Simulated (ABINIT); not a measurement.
## C (Diamond): electron–phonon self-energy of the band edges in ABINIT

How far do phonons shift the band edges of C (Diamond), and how fast does the sum over wavevectors converge?

Program: ABINIT 10.8.3. Level of theory: DFT PBE, scalar-relativistic, plane waves, PseudoDojo norm-conserving pseudopotentials. Results are calculated unless marked as measured.

## Step 1: Set-up

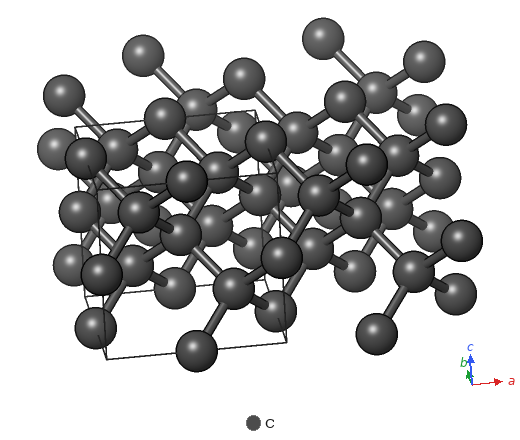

Start, viewed slightly off an axis; carbon dark grey. 2×2×1 cells are drawn. This picture shows the conventional cell, with its axes. Some periodic images of atoms are drawn too.

Structure file:

```cif
data_structure
_symmetry_space_group_name_H-M 'Fd-3m:1'
_symmetry_Int_Tables_number 227
_cell_length_a 3.5667
_cell_length_b 3.5667
_cell_length_c 3.5667
_cell_angle_alpha 90.000
_cell_angle_beta 90.000
_cell_angle_gamma 90.000
_cell_volume 45.37
loop_
_atom_site_label
_atom_site_type_symbol
_atom_site_symmetry_multiplicity
_atom_site_Wyckoff_symbol
_atom_site_fract_x
_atom_site_fract_y
_atom_site_fract_z
_atom_site_occupancy
C1 C 8 b 0.00000 0.50000 0.00000 1
```

## Step 2: Ground state

The ground state, with its potential written out for the Sternheimer part of the self-energy.

Contents of gs.abi:

```
# ground state
tolvrs 1.0d-16
prtden 1
prtwf 1

# basis, mesh and filling
ecut 41.0
ngkpt 8 8 8
nshiftk 1
shiftk 0.0 0.0 0.0
istwfk *1
occopt 1
nband 4
nstep 100
diemac 9.0
prtebands 0
prtgsr 0

# cell and atoms
acell 4.766014085 4.766014085 4.766014085
rprim 
    -0.7071067812 0.0 0.7071067812
    0.0 0.7071067812 0.7071067812
    -0.7071067812 0.7071067812 0.0
ntypat 1
znucl 6
natom 2
typat 1 1
xred 
    0.5 0.5 0.5
    0.25 0.25 0.25
pp_dirpath "./pseudo"
pseudos "C.upf"

prtpot 1
```

Started as:

```sh
OMP_NUM_THREADS=1 mpirun -n 4 abinit gs.abi > gs.log
```

Numbers of over 12 decimals in the logs are rounded to 6 here.

The log of the run:

```text
- input  file    -> gs.abi
- output file    -> gs.abo
- root for input  files -> gsi
- root for output files -> gso

 Symmetries : space group Fd -3 m (#227); Bravais cF (face-center cubic)
================================================================================
 Values of the parameters that define the memory need of the present run
     intxc =       0    ionmov =       0      iscf =       7    lmnmax =       4
     lnmax =       4     mgfft =      30  mpssoang =       2    mqgrid =    3001
[...]
0.04688    0.09375    0.04688    0.02344    0.01172
           xangst     -1.7833699988E+00  1.7833699988E+00  1.7833699988E+00
[...]
xcart     -3.3700808788E+00  3.3700808788E+00  3.3700808788E+00
                      -1.6850404394E+00  1.6850404394E+00  1.6850404394E+00
             xred      5.0000000000E-01  5.0000000000E-01  5.0000000000E-01
                       2.5000000000E-01  2.5000000000E-01  2.5000000000E-01
            znucl        6.00000

================================================================================
[key lines of the parts left out:]
pressure_GPa:   1.9499E+00
```

Wall time 10 s (4 MPI ranks of Intel Xeon at 2.80GHz (Skylake/Cascade Lake), shared host); peak memory 0.07 GiB.

This step gave:

| Property | Result |
| --- | --- |
| free energy | -327.5597 eV |
| volume per atom | 5.672 Å³ |
| pressure | 1.950 GPa |

At 1.9 GPa the cell is away from the equilibrium volume of this level: left free, it would expand.

## Step 3: Linear response on the coarse mesh

Phonons and first-order potentials on the 4×4×4 mesh, with the field response for the long-range dipole terms.

Contents of dfpt.abi:

```
ndtset 9

# common to the responses
getwfk_filepath "gso_WFK"
nqpt 1
kptopt 3
rfphon 1
rfatpol 1 2
rfdir 1 1 1
tolvrs 1.0d-08
prtpot 1
prtwf 0
prepgkk 0

# d/dk
qpt1 0.0 0.0 0.0
kptopt1 2
rfphon1 0
rfelfd1 2
iscf1 -3
tolvrs1 0.0
tolwfr1 1.0d-18
prtwf1 1
prtpot1 0

# zone centre: displacements and field
qpt2 0.0 0.0 0.0
kptopt2 2
rfelfd2 3
getddk2 1

# the other wavevectors
qpt3 0.25 0.0 0.0
qpt4 0.5 0.0 0.0
qpt5 0.25 0.25 0.0
qpt6 0.5 0.25 0.0
qpt7 -0.25 0.25 0.0
qpt8 0.5 0.5 0.0
qpt9 -0.25 0.5 0.25
getwfq_filepath3 "gso_WFK"
getwfq_filepath4 "gso_WFK"
getwfq_filepath5 "gso_WFK"
getwfq_filepath6 "gso_WFK"
getwfq_filepath7 "gso_WFK"
getwfq_filepath8 "gso_WFK"
getwfq_filepath9 "gso_WFK"

# basis, mesh and filling
ecut 41.0
ngkpt 8 8 8
nshiftk 1
shiftk 0.0 0.0 0.0
istwfk *1
occopt 1
nband 4
nstep 100
diemac 9.0
prtebands 0
prtgsr 0

# cell and atoms
acell 4.766014085 4.766014085 4.766014085
rprim 
    -0.7071067812 0.0 0.7071067812
    0.0 0.7071067812 0.7071067812
    -0.7071067812 0.7071067812 0.0
ntypat 1
znucl 6
natom 2
typat 1 1
xred 
    0.5 0.5 0.5
    0.25 0.25 0.25
pp_dirpath "./pseudo"
pseudos "C.upf"
```

Started as:

```sh
OMP_NUM_THREADS=1 mpirun -n 4 abinit dfpt.abi > dfpt.log
```

The log of the run:

```text
- input  file    -> dfpt.abi
- output file    -> dfpt.abo
- root for input  files -> dfpti
- root for output files -> dfpto

 DATASET    1 : space group Fd -3 m (#227); Bravais cF (face-center cubic)
================================================================================
 Values of the parameters that define the memory need for DATASET  1 (RF).
     intxc =       0      iscf =      -3    lmnmax =       4     lnmax =       4
     mgfft =      30  mpssoang =       2    mqgrid =    3001     natom =       2
[...]
0.00195    0.00195    0.00195    0.00195    0.00195    0.00195
                       [...]
                       outvars : Printing only first  50 k-points.
           xangst     -1.7833699988E+00  1.7833699988E+00  1.7833699988E+00
[...]
xcart     -3.3700808788E+00  3.3700808788E+00  3.3700808788E+00
                      -1.6850404394E+00  1.6850404394E+00  1.6850404394E+00
             xred      5.0000000000E-01  5.0000000000E-01  5.0000000000E-01
                       2.5000000000E-01  2.5000000000E-01  2.5000000000E-01
            znucl        6.00000

================================================================================
```

Run time: 9.2 min. Hardware: 4 MPI ranks; peak memory 0.11 GiB.

ε∞:

```
5.82 0.00 0.00
0.00 5.82 0.00
0.00 0.00 5.82
```

The ε∞ is isotropic, 5.82.

## Step 4: Bands for the sum, k-mesh 4×4×4

The sum over wavevectors needs wavefunctions at k + q, with a few empty bands.

Contents of nscf4_14.abi:

```
# bands on the mesh of the sum
iscf -2
getden_filepath "gso_DEN"
tolwfr 1.0d-16
nbdbuf 4
prtwf 1

# basis, mesh and filling
ecut 41.0
ngkpt 4 4 4
nshiftk 1
shiftk 0.0 0.0 0.0
istwfk *1
occopt 1
nband 18
nstep 100
diemac 9.0
prtebands 0
prtgsr 0

# cell and atoms
acell 4.766014085 4.766014085 4.766014085
rprim 
    -0.7071067812 0.0 0.7071067812
    0.0 0.7071067812 0.7071067812
    -0.7071067812 0.7071067812 0.0
ntypat 1
znucl 6
natom 2
typat 1 1
xred 
    0.5 0.5 0.5
    0.25 0.25 0.25
pp_dirpath "./pseudo"
pseudos "C.upf"
```

Started as:

```sh
OMP_NUM_THREADS=1 mpirun -n 4 abinit nscf4_14.abi > nscf4_14.log
```

The log of the run:

```text
- input  file    -> nscf4_14.abi
- output file    -> nscf4_14.abo
- root for input  files -> nscf4_14i
- root for output files -> nscf4_14o

 Symmetries : space group Fd -3 m (#227); Bravais cF (face-center cubic)
================================================================================
 Values of the parameters that define the memory need of the present run
     intxc =       0    ionmov =       0      iscf =      -2    lmnmax =       4
     lnmax =       4     mgfft =      30  mpssoang =       2    mqgrid =    3001
[...]
typat      1  1
              wtk        0.01563    0.12500    0.06250    0.09375    0.37500    0.18750
                         0.04688    0.09375
           xangst     -1.7833699988E+00  1.7833699988E+00  1.7833699988E+00
[...]
xcart     -3.3700808788E+00  3.3700808788E+00  3.3700808788E+00
                      -1.6850404394E+00  1.6850404394E+00  1.6850404394E+00
             xred      5.0000000000E-01  5.0000000000E-01  5.0000000000E-01
                       2.5000000000E-01  2.5000000000E-01  2.5000000000E-01
            znucl        6.00000

================================================================================
```

Wall time 2.4 s (4 MPI ranks); peak memory 0.07 GiB.

This step gave:

```
gap on the mesh of this run : 4.489 eV
```

## Step 5: Self-energy, k-mesh 4×4×4, fine mesh 4×4×4

The Fan–Migdal and Debye–Waller terms at the band edges. High empty bands enter by the Sternheimer equation. The crystal is not polar, so the program's zone-centre correction only changes how the one point q = Γ is weighted.

Contents of eph_q4.abi:

```
# electron-phonon self-energy
optdriver 7
eph_task 4
getddb_filepath "merged_DDB"
getdvdb_filepath "merged_DVDB"
getwfk_filepath "nscf4_14o_WFK"
getpot_filepath "gso_POT"
ddb_ngqpt 4 4 4
eph_ngqpt_fine 4 4 4
eph_stern 1
eph_intmeth 1
zcut 0.01 eV
tmesh 0.0 100.0 9
gw_qprange 0
symsigma 1
eph_frohl_ntheta 12
nfreqsp 241
freqspmax 2.4 eV
prtphdos 0
mixprec 1
boxcutmin 1.1
tolwfr 1.0d-14

# basis, mesh and filling
ecut 41.0
ngkpt 4 4 4
nshiftk 1
shiftk 0.0 0.0 0.0
istwfk *1
occopt 1
nband 14
nstep 100
diemac 9.0
prtebands 0
prtgsr 0

# cell and atoms
acell 4.766014085 4.766014085 4.766014085
rprim 
    -0.7071067812 0.0 0.7071067812
    0.0 0.7071067812 0.7071067812
    -0.7071067812 0.7071067812 0.0
ntypat 1
znucl 6
natom 2
typat 1 1
xred 
    0.5 0.5 0.5
    0.25 0.25 0.25
pp_dirpath "./pseudo"
pseudos "C.upf"
```

Contents of mrgddb.in:

```
merged_DDB
merged
8
dfpto_DS2_DDB
dfpto_DS3_DDB
dfpto_DS4_DDB
dfpto_DS5_DDB
dfpto_DS6_DDB
dfpto_DS7_DDB
dfpto_DS8_DDB
dfpto_DS9_DDB
```

Contents of mrgdv.in:

```
merged_DVDB
merged
14
dfpto_DS2_POT1
dfpto_DS3_POT1
dfpto_DS3_POT2
dfpto_DS4_POT1
dfpto_DS4_POT2
dfpto_DS5_POT1
dfpto_DS6_POT1
dfpto_DS6_POT2
dfpto_DS6_POT3
dfpto_DS7_POT1
dfpto_DS7_POT3
dfpto_DS8_POT1
dfpto_DS9_POT1
dfpto_DS9_POT2
```

Started as:

```sh
OMP_NUM_THREADS=1 mpirun -n 4 abinit eph_q4.abi > eph_q4.log
```

The log of the run:

```text
- input  file    -> eph_q4.abi
- output file    -> eph_q4.abo
- root for input  files -> eph_q4i
- root for output files -> eph_q4o

 Symmetries : space group Fd -3 m (#227); Bravais cF (face-center cubic)
================================================================================
 Values of the parameters that define the memory need of the present run
     intxc =       0    ionmov =       0      iscf =       7    lmnmax =       4
     lnmax =       4     mgfft =      16  mpssoang =       2    mqgrid =    3001
[...]
tolwfr      1.00000000E-14
            tmesh      0.00000000E+00  1.00000000E+02  9.00000000E+00
            typat      1  1
           xangst     -1.7833699988E+00  1.7833699988E+00  1.7833699988E+00
[...]
xcart     -3.3700808788E+00  3.3700808788E+00  3.3700808788E+00
                      -1.6850404394E+00  1.6850404394E+00  1.6850404394E+00
             xred      5.0000000000E-01  5.0000000000E-01  5.0000000000E-01
                       2.5000000000E-01  2.5000000000E-01  2.5000000000E-01
             zcut      3.67493222E-04 Hartree
            znucl        6.00000

================================================================================
```

Wall time 3.2 s (4 MPI ranks); peak memory 0.08 GiB.

Bands 1 to 4 are filled; E_QP and Z are left blank where the level sits near a pole and the linearised equation fails. Self energy, by row:

```
T (K)    k1    k2  k3  band  E_KS (eV)  E_QP (eV)  E_QP - E_KS (eV)  Re Sigma(E_KS) (eV)  Im Sigma(E_KS) (eV)      Z  Fan-Migdal (eV)  Debye-Waller (eV)
    0     0     0   0     2      10.29      10.36             0.067                0.112               -0.001  0.601           -1.557              1.668
    0     0     0   0     3      10.29      10.36             0.067                0.112               -0.001  0.601           -1.557              1.668
    0     0     0   0     4      10.29      10.36             0.067                0.112               -0.001  0.601           -1.557              1.668
    0     0     0   0     5      15.92      15.78            -0.136               -0.261               -0.004  0.521             -1.8              1.539
    0     0     0   0     6      15.92      15.78            -0.136               -0.261               -0.004  0.521             -1.8              1.539
    0     0     0   0     7      15.92      15.78            -0.136               -0.261               -0.004  0.521             -1.8              1.539
  300     0     0   0     2      10.29      10.36             0.067                0.112               -0.001  0.599           -1.673              1.786
  300     0     0   0     3      10.29      10.36             0.067                0.112               -0.001  0.599           -1.673              1.786
  300     0     0   0     4      10.29      10.36             0.067                0.112               -0.001  0.599           -1.673              1.786
  300     0     0   0     5      15.92      15.78            -0.137               -0.266               -0.004  0.518           -1.913              1.647
  300     0     0   0     6      15.92      15.78            -0.137               -0.266               -0.004  0.518           -1.913              1.647
  300     0     0   0     7      15.92      15.78            -0.137               -0.266               -0.004  0.518           -1.913              1.647
  600     0     0   0     2      10.29      10.37             0.072                0.125               -0.001  0.577            -2.19              2.314
  600     0     0   0     3      10.29      10.37             0.072                0.125               -0.001  0.577            -2.19              2.314
  600     0     0   0     4      10.29      10.37             0.072                0.125               -0.001  0.577            -2.19              2.314
  600     0     0   0     5      15.92          -                 -               -0.315               -0.006      -            -2.45              2.135
  600     0     0   0     6      15.92          -                 -               -0.315               -0.006      -            -2.45              2.135
  600     0     0   0     7      15.92          -                 -               -0.315               -0.006      -            -2.45              2.135
    0  0.25  0.25   0     3      6.162          -                 -                 0.19               -0.011      -           -1.125              1.316
    0  0.25  0.25   0     4      6.162          -                 -                 0.19               -0.011      -           -1.125              1.316
    0  0.25  0.25   0     5      14.78          -                 -               -0.374               -0.011      -           -1.229              0.855
  300  0.25  0.25   0     3      6.162          -                 -                0.193               -0.012      -           -1.215              1.408
  300  0.25  0.25   0     4      6.162          -                 -                0.193               -0.012      -           -1.215              1.408
  300  0.25  0.25   0     5      14.78          -                 -               -0.379               -0.012      -           -1.294              0.915
  600  0.25  0.25   0     3      6.162          -                 -                0.212               -0.013      -           -1.613              1.825
  600  0.25  0.25   0     4      6.162          -                 -                0.212               -0.013      -           -1.613              1.825
  600  0.25  0.25   0     5      14.78          -                 -               -0.421               -0.013      -           -1.606              1.186
```

Non-adiabatic Allen-Heine-Cardona theory, fixed cell. Table of shift of the fundamental gap, on the mass shell by temperature:

| temperature (K) | shift of the fundamental gap, on the mass shell (meV) |
| --- | --- |
| 0 | -486 |
| 100 | -486 |
| 200 | -487 |
| 300 | -491 |
| 400 | -503 |
| 500 | -521 |
| 600 | -546 |
| 700 | -575 |
| 800 | -608 |

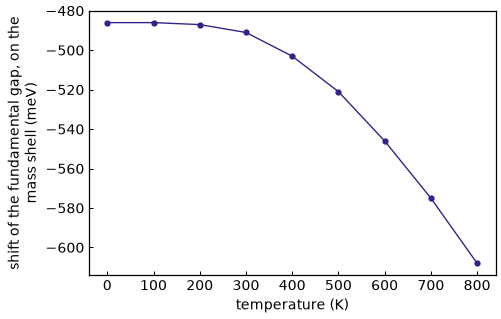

Shift of the fundamental gap, on the mass shell, plotted against temperature.

## Step 6: Self-energy, k-mesh 8×8×8, fine mesh 8×8×8

A denser mesh for the sum, with the potentials interpolated from the coarse one.

eph_q8.abi, as its differences from eph_q4.abi of step 5:

```diff
@@ -5,6 +5,6 @@
 getdvdb_filepath "merged_DVDB"
-getwfk_filepath "nscf4_14o_WFK"
+getwfk_filepath "nscf8_14o_WFK"
 getpot_filepath "gso_POT"
 ddb_ngqpt 4 4 4
-eph_ngqpt_fine 4 4 4
+eph_ngqpt_fine 8 8 8
 eph_stern 1
@@ -25,3 +25,3 @@
 ecut 41.0
-ngkpt 4 4 4
+ngkpt 8 8 8
 nshiftk 1
```

Started as:

```sh
OMP_NUM_THREADS=1 mpirun -n 4 abinit eph_q8.abi > eph_q8.log
```

The log of the run:

```text
- input  file    -> eph_q8.abi
- output file    -> eph_q8.abo
- root for input  files -> eph_q8i
- root for output files -> eph_q8o

 Symmetries : space group Fd -3 m (#227); Bravais cF (face-center cubic)
================================================================================
 Values of the parameters that define the memory need of the present run
     intxc =       0    ionmov =       0      iscf =       7    lmnmax =       4
     lnmax =       4     mgfft =      16  mpssoang =       2    mqgrid =    3001
[...]
tolwfr      1.00000000E-14
            tmesh      0.00000000E+00  1.00000000E+02  9.00000000E+00
            typat      1  1
           xangst     -1.7833699988E+00  1.7833699988E+00  1.7833699988E+00
[...]
xcart     -3.3700808788E+00  3.3700808788E+00  3.3700808788E+00
                      -1.6850404394E+00  1.6850404394E+00  1.6850404394E+00
             xred      5.0000000000E-01  5.0000000000E-01  5.0000000000E-01
                       2.5000000000E-01  2.5000000000E-01  2.5000000000E-01
             zcut      3.67493222E-04 Hartree
            znucl        6.00000

================================================================================
```

Elapsed: 10 s, on 4 MPI ranks; peak memory 0.09 GiB; 39 s of CPU time.

Bands 1 to 4 are filled; E_QP and Z are left blank where the level sits near a pole and the linearised equation fails. Self energy, by row:

| T (K) | k1 | k2 | k3 | band | E_KS (eV) | E_QP (eV) | E_QP - E_KS (eV) | Re Sigma(E_KS) (eV) | Im Sigma(E_KS) (eV) | Z | Fan-Migdal (eV) | Debye-Waller (eV) |
| --- | --- | --- | --- | --- | --- | --- | --- | --- | --- | --- | --- | --- |
| 0 | 0 | 0 | 0 | 2 | 10.29 | 10.4 | 0.107 | 0.123 | -0.001 | 0.871 | -1.591 | 1.714 |
| 0 | 0 | 0 | 0 | 3 | 10.29 | 10.4 | 0.107 | 0.123 | -0.001 | 0.871 | -1.591 | 1.714 |
| 0 | 0 | 0 | 0 | 4 | 10.29 | 10.4 | 0.107 | 0.123 | -0.001 | 0.871 | -1.591 | 1.714 |
| 0 | 0 | 0 | 0 | 5 | 15.92 | 15.79 | -0.124 | -0.22 | -0.007 | 0.563 | -1.801 | 1.581 |
| 0 | 0 | 0 | 0 | 6 | 15.92 | 15.79 | -0.124 | -0.22 | -0.007 | 0.563 | -1.801 | 1.581 |
| 0 | 0 | 0 | 0 | 7 | 15.92 | 15.79 | -0.124 | -0.22 | -0.007 | 0.563 | -1.801 | 1.581 |
| 300 | 0 | 0 | 0 | 2 | 10.29 | 10.4 | 0.108 | 0.125 | -0.001 | 0.869 | -1.752 | 1.877 |
| 300 | 0 | 0 | 0 | 3 | 10.29 | 10.4 | 0.108 | 0.125 | -0.001 | 0.869 | -1.752 | 1.877 |
| 300 | 0 | 0 | 0 | 4 | 10.29 | 10.4 | 0.108 | 0.125 | -0.001 | 0.869 | -1.752 | 1.877 |
| 300 | 0 | 0 | 0 | 5 | 15.92 | 15.79 | -0.123 | -0.225 | -0.009 | 0.548 | -1.956 | 1.731 |
| 300 | 0 | 0 | 0 | 6 | 15.92 | 15.79 | -0.123 | -0.225 | -0.009 | 0.548 | -1.956 | 1.731 |
| 300 | 0 | 0 | 0 | 7 | 15.92 | 15.79 | -0.123 | -0.225 | -0.009 | 0.548 | -1.956 | 1.731 |
| 600 | 0 | 0 | 0 | 2 | 10.29 | 10.41 | 0.12 | 0.14 | -0.001 | 0.853 | -2.345 | 2.485 |
| 600 | 0 | 0 | 0 | 3 | 10.29 | 10.41 | 0.12 | 0.14 | -0.001 | 0.853 | -2.345 | 2.485 |
| 600 | 0 | 0 | 0 | 4 | 10.29 | 10.41 | 0.12 | 0.14 | -0.001 | 0.853 | -2.345 | 2.485 |
| 600 | 0 | 0 | 0 | 5 | 15.92 | - | - | -0.25 | -0.025 | - | -2.541 | 2.292 |
| 600 | 0 | 0 | 0 | 6 | 15.92 | - | - | -0.25 | -0.025 | - | -2.541 | 2.292 |
| 600 | 0 | 0 | 0 | 7 | 15.92 | - | - | -0.25 | -0.025 | - | -2.541 | 2.292 |
| 0 | 0.375 | 0.375 | 0 | 3 | 4.538 | 4.507 | -0.031 | -0.061 | -0.009 | 0.515 | -1.325 | 1.264 |
| 0 | 0.375 | 0.375 | 0 | 4 | 4.538 | 4.507 | -0.031 | -0.061 | -0.009 | 0.515 | -1.325 | 1.264 |
| 0 | 0.375 | 0.375 | 0 | 5 | 14.48 | 14.31 | -0.177 | -0.207 | -0.002 | 0.854 | -0.732 | 0.525 |
| 300 | 0.375 | 0.375 | 0 | 3 | 4.538 | 4.509 | -0.029 | -0.057 | -0.01 | 0.505 | -1.442 | 1.384 |
| 300 | 0.375 | 0.375 | 0 | 4 | 4.538 | 4.509 | -0.029 | -0.057 | -0.01 | 0.505 | -1.442 | 1.384 |
| 300 | 0.375 | 0.375 | 0 | 5 | 14.48 | 14.3 | -0.18 | -0.212 | -0.002 | 0.851 | -0.787 | 0.575 |
| 600 | 0.375 | 0.375 | 0 | 3 | 4.538 | - | - | -0.046 | -0.013 | - | -1.878 | 1.833 |
| 600 | 0.375 | 0.375 | 0 | 4 | 4.538 | - | - | -0.046 | -0.013 | - | -1.878 | 1.833 |
| 600 | 0.375 | 0.375 | 0 | 5 | 14.48 | 14.28 | -0.204 | -0.247 | -0.002 | 0.827 | -1.009 | 0.762 |

Non-adiabatic Allen-Heine-Cardona theory, fixed cell. The shift of the fundamental gap, on the mass shell by temperature:

```csv
temperature (K),"shift of the fundamental gap, on the mass shell (meV)"
0,-330
100,-330
200,-332
300,-337
400,-348
500,-365
600,-387
700,-414
800,-444
```

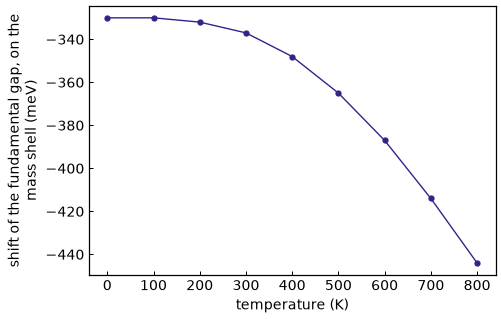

Shift of the fundamental gap, on the mass shell against temperature.

On the mass shell the zero-point shift moves by +156 meV from the mesh before. The band edge has moved to another point of the mesh, so part of the change comes from another state.

(Continued in part 2 of 4.)

[Launcher and loader lines and one remark on files are left out of these logs.]

[Logs are printed without paths, hosts, clocks, repeated set-up lines and the standing remarks that a program may print on its own settings, such as how far it seeks lower states.]

[Hosts, paths, dates, database ids (printed as entryN), source tags and the programs' standing remarks are cut or masked in the printed files.]
